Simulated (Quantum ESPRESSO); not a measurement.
# Zr (Zirconium): phonons by level of theory, part 2 of 4

Aim: how far do the phonons of Zr (Zirconium) hang on the functional and the potentials?

Quantum ESPRESSO 7.5; DFT LDA, scalar-relativistic, plane waves, PseudoDojo norm-conserving pseudopotentials.

So far. Step 2 (A probe with smearing): No gap opens on this mesh, so smearing is kept; the start stands at -6.2 GPa. Step 4 (Ground state): The cell stands at 0 GPa, close enough for phonons.

## 5. Linear response at Γ

At q = 0 one unit cell holds all displacements; symmetry groups them into irreducible representations that are solved one by one. With smeared occupations no response to a homogeneous field can be asked.

ph.in

```
phonons
&INPUTPH
  prefix       = 'x'
  outdir       = './tmp'
  fildyn       = 'g.dyn'
  tr2_ph       = 1.0d-18
  alpha_mix(1) = 0.4
  nmix_ph      = 8
/
0.000000000000 0.000000000000 0.000000000000
```

Started as:

```bash
> OMP_NUM_THREADS=1 mpirun -n 4 ph.x -nk 4 -in ph.in > ph.out
```

Output:

```text
[banners, grids, parts of the stress and lines that vanish by symmetry left out]
[banner, memory and clock lines left out]
Program PHONON v.7.5

     ./tmp/x.save/

     IMPORTANT: XC functional enforced from input :
     Exchange-correlation= PW
                           (   1   4   0   0   0   0   0)
     Any further DFT definition will be discarded
     Please, verify this is what you really want

     G-vector sticks info

     Reading collected, re-writing distributed wavefunctions in ./tmp/

     Number and degeneracy of irreps per q-point
       N         xq(1)         xq(2)         xq(3)   N irreps
       1   0.000000000   0.000000000   0.000000000       4
        1   2   1   2

     Calculation of q =    0.0000000   0.0000000   0.0000000

Possibly too few bands at point    5   0.00000   0.00000  -0.30968

     phonons

     bravais-lattice index     =            4
     lattice parameter (alat)  =       5.9479  a.u.
     unit-cell volume          =     294.2221 (a.u.)^3
     number of atoms/cell      =            2
     number of atomic types    =            1
     kinetic-energy cut-off    =      70.0000  Ry
     charge density cut-off    =     280.0000  Ry
     convergence threshold     =      1.0E-18
     beta                      =       0.4000
     number of iterations used =            8
     Exchange-correlation= PW
                           (   1   4   0   0   0   0   0)

     celldm(1)=    5.94788  celldm(2)=    0.00000  celldm(3)=    1.61458
     celldm(4)=    0.00000  celldm(5)=    0.00000  celldm(6)=    0.00000

     crystal axes: (cart. coord. in units of alat)
               a(1) = (  1.0000  0.0000  0.0000 )
               a(2) = ( -0.5000  0.8660  0.0000 )
               a(3) = (  0.0000  0.0000  1.6146 )

     reciprocal axes: (cart. coord. in units 2 pi/alat)
               b(1) = (  1.0000  0.5774 -0.0000 )
               b(2) = (  0.0000  1.1547  0.0000 )
               b(3) = (  0.0000 -0.0000  0.6194 )

     Atoms inside the unit cell:

     Cartesian axes

     site n.  atom      mass           positions (alat units)
        1  Zr     91.2240   tau(    1) = (   -0.00000    0.57735    0.40364  )
        2  Zr     91.2240   tau(    2) = (    0.50000    0.28868    1.21093  )

     Computing dynamical matrix for
                    q = (   0.0000000   0.0000000   0.0000000 )

     25 Sym.Ops. (with q -> -q+G )

     G cutoff =  250.9125  (  23223 G-vectors)     FFT grid: ( 32, 32, 54)

     number of k points=   135  Marzari-Vanderbilt smearing, width (Ry)=  0.0200

     PseudoPot. # 1 for Zr read from file:
     ./pseudo/Zr.upf
     Pseudo is Norm-conserving + core correction, Zval = 12.0
     Using radial grid of 1584 points,  6 beta functions with:
                l(1) =   0
                l(2) =   0
                l(3) =   1
                l(4) =   1
                l(5) =   2
                l(6) =   2

     Mode symmetry, D_6h(6/mmm) point group:

     Atomic displacements:
     There are    4 irreducible representations

     Representation     1      1 modes -  To be done

     Representation     2      2 modes -  To be done

     Representation     3      1 modes -  To be done

     Representation     4      2 modes -  To be done

     Alpha used in Ewald sum =   2.7000

     Representation #   1 mode #   1

     Self-consistent Calculation
      iter #   1   av.it.:   7.6
      thresh= 1.000E-02 alpha_mix =  0.400 |ddv_scf|^2 =  3.839E-04
      iter #   2   av.it.:   9.4
      thresh= 1.959E-03 alpha_mix =  0.400 |ddv_scf|^2 =  1.507E-04
      iter #   3   av.it.:   8.7
      thresh= 1.228E-03 alpha_mix =  0.400 |ddv_scf|^2 =  5.165E-08
      iter #   4   av.it.:  10.4
      thresh= 2.273E-05 alpha_mix =  0.400 |ddv_scf|^2 =  3.293E-09
      iter #   5   av.it.:  10.1
      thresh= 5.738E-06 alpha_mix =  0.400 |ddv_scf|^2 =  2.182E-10
      iter #   6   av.it.:  10.8
      thresh= 1.477E-06 alpha_mix =  0.400 |ddv_scf|^2 =  1.367E-12
      iter #   7   av.it.:  10.6
      thresh= 1.169E-07 alpha_mix =  0.400 |ddv_scf|^2 =  1.708E-14
      iter #   8   av.it.:  10.7
      thresh= 1.307E-08 alpha_mix =  0.400 |ddv_scf|^2 =  4.611E-16
      iter #   9   av.it.:  11.1
      thresh= 2.147E-09 alpha_mix =  0.400 |ddv_scf|^2 =  6.891E-19

     End of self-consistent calculation

     Convergence has been achieved

     Representation #   2 modes #   2   3

     Self-consistent Calculation
      iter #   1   av.it.:   6.6
      thresh= 1.000E-02 alpha_mix =  0.400 |ddv_scf|^2 =  1.757E-06
      iter #   2   av.it.:  10.6
      thresh= 1.326E-04 alpha_mix =  0.400 |ddv_scf|^2 =  1.531E-07
      iter #   3   av.it.:  10.8
      thresh= 3.912E-05 alpha_mix =  0.400 |ddv_scf|^2 =  2.828E-09
      iter #   4   av.it.:  11.9
      thresh= 5.318E-06 alpha_mix =  0.400 |ddv_scf|^2 =  1.701E-11
      iter #   5   av.it.:  11.4
      thresh= 4.124E-07 alpha_mix =  0.400 |ddv_scf|^2 =  2.774E-12
[...]
End of self-consistent calculation

     Convergence has been achieved

     Representation #   3 mode #   4

     Self-consistent Calculation
[...]
End of self-consistent calculation

     Convergence has been achieved

     Representation #   4 modes #   5   6

     Self-consistent Calculation
[...]
iter #   3   av.it.:  10.5
      thresh= 3.709E-05 alpha_mix =  0.400 |ddv_scf|^2 =  2.937E-09
      iter #   4   av.it.:  11.7
      thresh= 5.420E-06 alpha_mix =  0.400 |ddv_scf|^2 =  1.659E-11
      iter #   5   av.it.:  11.9
      thresh= 4.073E-07 alpha_mix =  0.400 |ddv_scf|^2 =  1.411E-12
      iter #   6   av.it.:  11.2
      thresh= 1.188E-07 alpha_mix =  0.400 |ddv_scf|^2 =  2.349E-13
      iter #   7   av.it.:  11.7
      thresh= 4.846E-08 alpha_mix =  0.400 |ddv_scf|^2 =  1.119E-15
      iter #   8   av.it.:  12.2
      thresh= 3.345E-09 alpha_mix =  0.400 |ddv_scf|^2 =  6.825E-18
      iter #   9   av.it.:  12.1
      thresh= 2.612E-10 alpha_mix =  0.400 |ddv_scf|^2 =  6.929E-19

     End of self-consistent calculation

     Convergence has been achieved

     Number of q in the star =    1
     List of q in the star:
          1   0.000000000   0.000000000   0.000000000

     Diagonalizing the dynamical matrix

     q = (    0.000000000   0.000000000   0.000000000 )

 **************************************************************************
     freq (    1) =       0.026615 [THz] =       0.887792 [cm-1]
     freq (    2) =       0.026615 [THz] =       0.887792 [cm-1]
     freq (    3) =       0.031415 [THz] =       1.047905 [cm-1]
     freq (    4) =       1.900345 [THz] =      63.388698 [cm-1]
     freq (    5) =       1.900345 [THz] =      63.388698 [cm-1]
     freq (    6) =       5.085599 [THz] =     169.637322 [cm-1]
 **************************************************************************

     Mode symmetry, D_6h(6/mmm) point group:

     freq (   1-   2) =          0.9  [cm-1]   --> E_1u            I
     freq (   3-   3) =          1.0  [cm-1]   --> A_2u            I
     freq (   4-   5) =         63.4  [cm-1]   --> E_2g            R
     freq (   6-   6) =        169.6  [cm-1]   --> B_1g
```

Wall time 5.2 min (4 MPI ranks of Arm Neoverse V1, shared host).

Numbers from this step:

| Quantity | Value |
| --- | --- |
| largest acoustic frequency at the zone centre before the sum rule | 1.05 cm⁻¹ |
| highest optical zone-centre mode (no LO-TO term) | 169.6 cm⁻¹ |
| lowest optical zone-centre mode | 63.39 cm⁻¹ |

The acoustic modes at Γ come out as far as 1.1 cm⁻¹ from zero, where they should vanish, a small numerical error.

## 6. Modes with the sum rule

A rigid shift of the crystal must cost nothing, but grids and finite bases break this; the acoustic sum rule is imposed before the matrix is diagonalised again.

dynmat.in

```
&INPUT
  fildyn = 'g.dyn'
  asr    = 'crystal'
  fileig = 'dynmat.eig'
/
```

Started as:

```bash
> dynmat.x -in dynmat.in > dynmat.out
```

Output:

```text
[banner, memory and clock lines left out]
Program DYNMAT v.7.5

     Reading Dynamical Matrix from file g.dyn
     ...Force constants read
     ...epsilon and Z* not read (not found on file)
     Acoustic Sum Rule: || Z*(ASR) - Z*(orig)|| =    0.000000E+00
     Acoustic Sum Rule: ||dyn(ASR) - dyn(orig)||=    1.081726E-05
     A direction for q was not specified:TO-LO splitting will be absent

     Polarizability (A^3 units)
     multiply by 1.000000 for Clausius-Mossotti correction
         0.000000    0.000000    0.000000
         0.000000    0.000000    0.000000
         0.000000    0.000000    0.000000

     IR activities are in (D/A)^2/amu units

# mode   [cm-1]    [THz]      IR
    1      0.00    0.0000    0.0000
    2      0.00    0.0000    0.0000
    3      0.00    0.0000    0.0000
    4     63.39    1.9003    0.0000
    5     63.39    1.9003    0.0000
    6    169.64    5.0856    0.0000
```

Run time: 0.45 s. Hardware: 1 thread.

Unit eigenvectors of the mass-weighted matrix after the sum rule; no LO-TO term. Modes at Γ:

| mode | frequency (cm⁻¹) | symmetry |
| --- | --- | --- |
| 1 | 0.0 | acoustic |
| 2 | 0.0 | acoustic |
| 3 | 0.0 | acoustic |
| 4 | 63.4 | E2g |
| 5 | 63.4 | E2g |
| 6 | 169.6 | B1g |

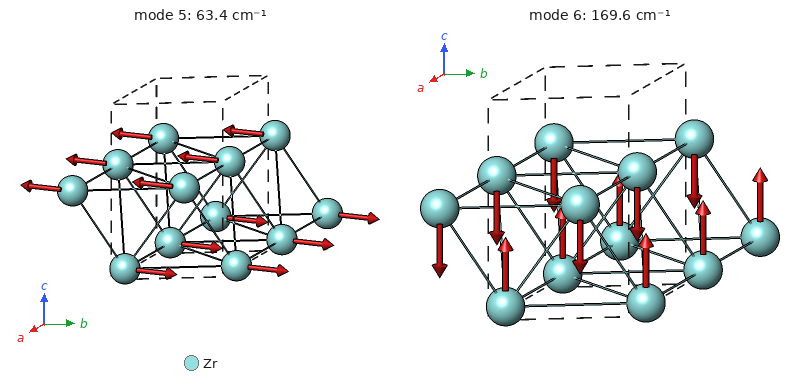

Displacement patterns of modes 5 and 6 at Γ; arrows are exaggerated. 3×2×1 cells are drawn.

The rule moves no optical mode by more than 0.1 cm⁻¹.

## 7. Relaxation, PBE, PseudoDojo NC

Each level has its own equilibrium cell, and frequencies belong to that cell.

The potential files change with the level, under the same file names as before.

This step: DFT PBE, scalar-relativistic, plane waves, PseudoDojo norm-conserving pseudopotentials (Quantum ESPRESSO 7.5).

relax.in

```
&CONTROL
  calculation   = 'vc-relax'
  prefix        = 'x'
  outdir        = './tmp'
  pseudo_dir    = './pseudo'
  tprnfor       = .true.
  tstress       = .true.
  forc_conv_thr = 2.0d-05
  etot_conv_thr = 1.0d-07
  nstep         = 40
/
&SYSTEM
  ibrav       = 4
  celldm(1)   = 5.94787789
  celldm(3)   = 1.61457605
  nat         = 2
  ntyp        = 1
  ecutwfc     = 79
  occupations = 'smearing'
  smearing    = 'mv'
  degauss     = 0.02
/
&ELECTRONS
  conv_thr         = 1.0d-11
  mixing_beta      = 0.7
  electron_maxstep = 100
/
&IONS
/
&CELL
  press_conv_thr = 0.2
/
ATOMIC_SPECIES
 Zr     91.2240  Zr.upf
ATOMIC_POSITIONS crystal
 Zr     0.333333333   0.666666667   0.250000000
 Zr     0.666666667   0.333333333   0.750000000
K_POINTS automatic
 15 15 8 0 0 0
```

Started as:

```bash
> OMP_NUM_THREADS=1 mpirun -n 4 pw.x -nk 4 -in relax.in > relax.out
```

Output:

```text
[banners, grids, parts of the stress and lines that vanish by symmetry left out]
[banner, memory and clock lines left out]
Program PWSCF v.7.5

[...]
kinetic-energy cutoff     =      79.0000  Ry
     charge density cutoff     =     316.0000  Ry
     scf convergence threshold =      1.0E-11
[...]
energy convergence thresh.=      1.0E-07
     force convergence thresh. =      2.0E-05
     press convergence thresh. =      2.0E-01
     Exchange-correlation= PBE
                           (   1   4   3   4   0   0   0)
[...]
24 Sym. Ops., with inversion, found (12 have fractional translation)
[...]
number of k points=   135  Marzari-Vanderbilt smearing, width (Ry)=  0.0200
[...]
c_bands:  1 eigenvalues not converged
[...]
End of self-consistent calculation
[...]
the Fermi energy is    15.2047 ev
[...]
number of k points=   135  Marzari-Vanderbilt smearing, width (Ry)=  0.0200
[...]
c_bands:  1 eigenvalues not converged
     c_bands:  1 eigenvalues not converged
     c_bands:  1 eigenvalues not converged
     c_bands:  1 eigenvalues not converged
     c_bands:  1 eigenvalues not converged
     c_bands:  1 eigenvalues not converged
     c_bands:  1 eigenvalues not converged
[...]
End of self-consistent calculation
[...]
the Fermi energy is    14.0180 ev
!    total energy              =    -202.48381303 Ry
[...]
convergence has been achieved in  10 iterations
[...]
atom    1 type  1   force =    -0.00000000    0.00000000    0.00000000
     atom    2 type  1   force =     0.00000000   -0.00000000   -0.00000000
     Total force =     0.000000     Total SCF correction =     0.000000
[...]
total   stress  (Ry/bohr**3)                   (kbar)     P=       -0.03
[...]
XML data file, charge density, pseudopotentials, collected wavefunctions
```

Run time: 4 min. Hardware: 4 MPI ranks.

Step by step:

| step | energy less that of the first step (eV) | largest force (eV/Å) | pressure (GPa) | volume (Å³) |
| --- | --- | --- | --- | --- |
| 1 | 0.0000 | 0.0000 | 7.38 | 43.60 |
| 2 | -0.0546 | 0.0000 | 3.25 | 45.26 |
| 3 | -0.0699 | 0.0000 | 0.22 | 46.67 |
| 4 | -0.0701 | 0.0000 | -0.02 | 46.79 |
| 5 | -0.0704 | 0.0000 | -0.14 | 46.86 |
| 6 | -0.0705 | 0.0000 | -0.12 | 46.86 |
| 7 | -0.0705 | 0.0000 | -0.04 | 46.82 |
| 8 | -0.0705 | 0.0000 | 0.00 | 46.80 |
| 9 | -0.0705 | 0.0000 | 0.00 | 46.80 |
| 10 | -0.0707 | 0.0000 | 0.00 | 46.80 |

| conventional cell, symmetrised | before | after | change |
| --- | --- | --- | --- |
| a (Å) | 3.147 | 3.234 | +2.7 % |
| b (Å) | 3.147 | 3.234 | +2.7 % |
| c (Å) | 5.082 | 5.167 | +1.7 % |
| volume (Å³/atom) | 21.80 | 23.40 | +7.3 % |

The relaxed structure:

```
Zr
1.0
     3.23403    0.00000    0.00000
    -1.61702    2.80076    0.00000
     0.00000    0.00000    5.16673
Zr
2
Direct
  0.33333 0.66667 0.25000
  0.66667 0.33333 0.75000
```

This step gave:

```yaml
volume_per_atom: 23.40 Å³
pressure: -0.002667 GPa
```

The volume changes by +7.3 % from the cell with which this run began.

## 8. Ground state, PBE, PseudoDojo NC

scf.in

```
&CONTROL
  calculation = 'scf'
  prefix      = 'x'
  outdir      = './tmp'
  pseudo_dir  = './pseudo'
  tprnfor     = .true.
  tstress     = .true.
/
&SYSTEM
  ibrav       = 4
  celldm(1)   = 6.11143826
  celldm(3)   = 1.5976105
  nat         = 2
  ntyp        = 1
  ecutwfc     = 66.0
  occupations = 'smearing'
  smearing    = 'mv'
  degauss     = 0.02
/
&ELECTRONS
  conv_thr         = 1.0d-12
  mixing_beta      = 0.7
  electron_maxstep = 100
/
ATOMIC_SPECIES
 Zr     91.2240  Zr.upf
ATOMIC_POSITIONS crystal
 Zr     0.333333333   0.666666667   0.250000000
 Zr     0.666666667   0.333333333   0.750000000
K_POINTS automatic
 15 15 8 0 0 0
```

Started as:

```bash
> OMP_NUM_THREADS=1 mpirun -n 4 pw.x -nk 4 -in scf.in > scf.out
```

Output:

```text
[banners, grids, parts of the stress and lines that vanish by symmetry left out]
[banner, memory and clock lines left out]
Program PWSCF v.7.5

[...]
kinetic-energy cutoff     =      66.0000  Ry
     charge density cutoff     =     264.0000  Ry
     scf convergence threshold =      1.0E-12
[...]
Exchange-correlation= PBE
                           (   1   4   3   4   0   0   0)
[...]
24 Sym. Ops., with inversion, found (12 have fractional translation)
[...]
number of k points=   135  Marzari-Vanderbilt smearing, width (Ry)=  0.0200
[...]
End of self-consistent calculation
[...]
the Fermi energy is    14.0180 ev
!    total energy              =    -202.48376101 Ry
[...]
convergence has been achieved in  10 iterations
[...]
atom    1 type  1   force =     0.00000000    0.00000000    0.00000000
     atom    2 type  1   force =     0.00000000    0.00000000    0.00000000
     Total force =     0.000000     Total SCF correction =     0.000000
[...]
total   stress  (Ry/bohr**3)                   (kbar)     P=       -0.15
[...]
XML data file, charge density, pseudopotentials, collected wavefunctions
```

The job ended after 24 s (4 MPI ranks).

Numbers from this step:

```yaml
pressure: -0.015 GPa
```

## 9. Linear response at Γ, PBE, PseudoDojo NC

It starts from a fresh copy of the ground state of step 8.

ph.in is that of step 5.

Started as:

```bash
> OMP_NUM_THREADS=1 mpirun -n 4 ph.x -nk 4 -in ph.in > ph.out
```

Output:

```text
[banners, grids, parts of the stress and lines that vanish by symmetry left out]
[banner, memory and clock lines left out]
Program PHONON v.7.5

[...]
Exchange-correlation= PBE
                           (   1   4   3   4   0   0   0)
[...]
kinetic-energy cut-off    =      66.0000  Ry
     charge density cut-off    =     264.0000  Ry
     convergence threshold     =      1.0E-18
[...]
Exchange-correlation= PBE
                           (   1   4   3   4   0   0   0)
[...]
q = (   0.0000000   0.0000000   0.0000000 )
     25 Sym.Ops. (with q -> -q+G )
     G cutoff =  249.7647  (  22923 G-vectors)     FFT grid: ( 32, 32, 54)
     number of k points=   135  Marzari-Vanderbilt smearing, width (Ry)=  0.0200
[...]
Mode symmetry, D_6h(6/mmm) point group:
[...]
Representation #   1 mode #   1
[...]
End of self-consistent calculation
     Convergence has been achieved
     Representation #   2 modes #   2   3
[...]
End of self-consistent calculation
     Convergence has been achieved
     Representation #   3 mode #   4
[...]
End of self-consistent calculation
     Convergence has been achieved
     Representation #   4 modes #   5   6
[...]
End of self-consistent calculation
     Convergence has been achieved
[...]
q = (    0.000000000   0.000000000   0.000000000 )
[...]
freq (    1) =       0.016361 [THz] =       0.545754 [cm-1]
     freq (    2) =       0.016361 [THz] =       0.545754 [cm-1]
     freq (    3) =       0.017425 [THz] =       0.581245 [cm-1]
     freq (    4) =       2.346213 [THz] =      78.261248 [cm-1]
     freq (    5) =       2.346213 [THz] =      78.261248 [cm-1]
     freq (    6) =       4.558856 [THz] =     152.067074 [cm-1]
[...]
Mode symmetry, D_6h(6/mmm) point group:
     freq (   1-   1) =          0.5  [cm-1]   --> A_2u            I
     freq (   2-   3) =          0.5  [cm-1]   --> E_1u            I
     freq (   4-   5) =         78.3  [cm-1]   --> E_2g            R
     freq (   6-   6) =        152.1  [cm-1]   --> B_1g
```

It took 5.9 min on 4 MPI ranks; 24 min of CPU time.

This step gave:

```
largest acoustic frequency at the zone centre before the sum rule : 0.58 cm⁻¹
highest optical zone-centre mode (no LO-TO term)                  : 152.1 cm⁻¹
lowest optical zone-centre mode                                   : 78.26 cm⁻¹
```

The acoustic modes at Γ come out as far as 0.6 cm⁻¹ from zero, where they should vanish, a small numerical error.

## 10. Zone-centre analysis, PBE, PseudoDojo NC

dynmat.in is that of step 6.

Started as:

```bash
> dynmat.x -in dynmat.in > dynmat.out
```

Output:

```text
[banner, memory and clock lines left out]
Program DYNMAT v.7.5

     Reading Dynamical Matrix from file g.dyn
     ...Force constants read
     ...epsilon and Z* not read (not found on file)
     Acoustic Sum Rule: || Z*(ASR) - Z*(orig)|| =    0.000000E+00
     Acoustic Sum Rule: ||dyn(ASR) - dyn(orig)||=    3.730429E-06
     A direction for q was not specified:TO-LO splitting will be absent

     Polarizability (A^3 units)
     multiply by 1.000000 for Clausius-Mossotti correction
         0.000000    0.000000    0.000000
         0.000000    0.000000    0.000000
         0.000000    0.000000    0.000000

     IR activities are in (D/A)^2/amu units

# mode   [cm-1]    [THz]      IR
    1      0.00    0.0000    0.0000
    2      0.00    0.0000    0.0000
    3      0.00    0.0000    0.0000
    4     78.26    2.3462    0.0000
    5     78.26    2.3462    0.0000
    6    152.07    4.5589    0.0000
```

Run time: 0.45 s. Hardware: 1 thread.

Unit eigenvectors of the mass-weighted matrix after the sum rule; no LO-TO term. Modes at Γ:

| mode | frequency (cm⁻¹) | symmetry |
| --- | --- | --- |
| 1 | 0.0 | acoustic |
| 2 | 0.0 | acoustic |
| 3 | 0.0 | acoustic |
| 4 | 78.3 | E2g |
| 5 | 78.3 | E2g |
| 6 | 152.1 | B1g |

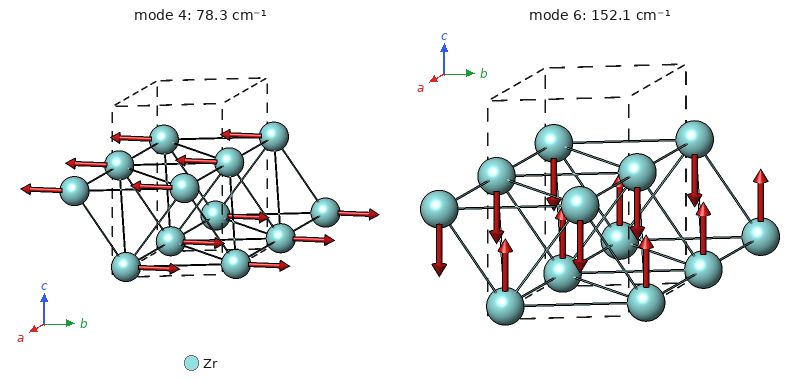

Displacement patterns of modes 4 and 6 at Γ; arrows are exaggerated. 3×2×1 cells are drawn.

With PBE and PseudoDojo NC the highest optical mode lies at 152 cm⁻¹, -10.4 % from the first level, in a cell 7.3 % larger.

(Continued in part 3 of 4.)

[Host names and launcher messages were left out of these logs when they were recorded.]

[Logs are printed without paths, hosts, clocks, repeated set-up lines and the standing remarks that a program may print on its own settings, such as how far it seeks lower states.]

[Hosts, paths, dates, database ids (printed as entryN), source tags and the programs' standing remarks are cut or masked in the printed files.]
